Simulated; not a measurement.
# How much light does one layer of MoS₂ absorb?

A sheet of MoS₂, a = 3.185 Å in the plane. Its cell was built from a single layer of WS₂, with all W replaced by Mo. The program computed the response with PBE and spin–orbit coupling, from independent transitions between the bands, on a mesh of 18 × 18 × 1 k-points, with Gaussian lines of 0.17 eV full width. The curve is for a free sheet in a vacuum, with light falling on it at a right angle.

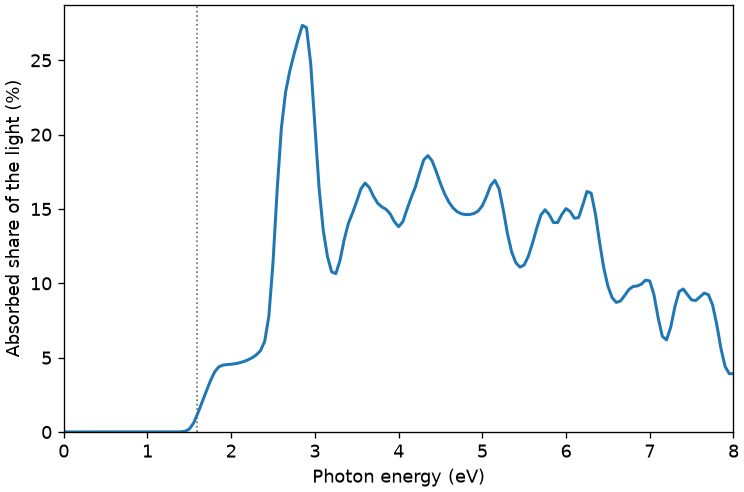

The dotted line marks the smallest vertical gap on the mesh, 1.60 eV. In the range drawn absorption is strongest at 2.9 eV, where the sheet takes up 27.3 % of the light.

The attraction between electron and hole, which binds excitons especially strongly in sheets, is left out. Local fields are left out too. PBE as a rule gives too small a gap, which the missing attraction, strong in sheets, offsets in part.

The run (SCF and optical response, PBE, spin-orbit, MoS2, 3 atoms, k-mesh 10×10×1, cutoff 420 eV, dense mesh 18×18×1) took 3.5 min on 4 threads of Arm Neoverse V1, shared host.
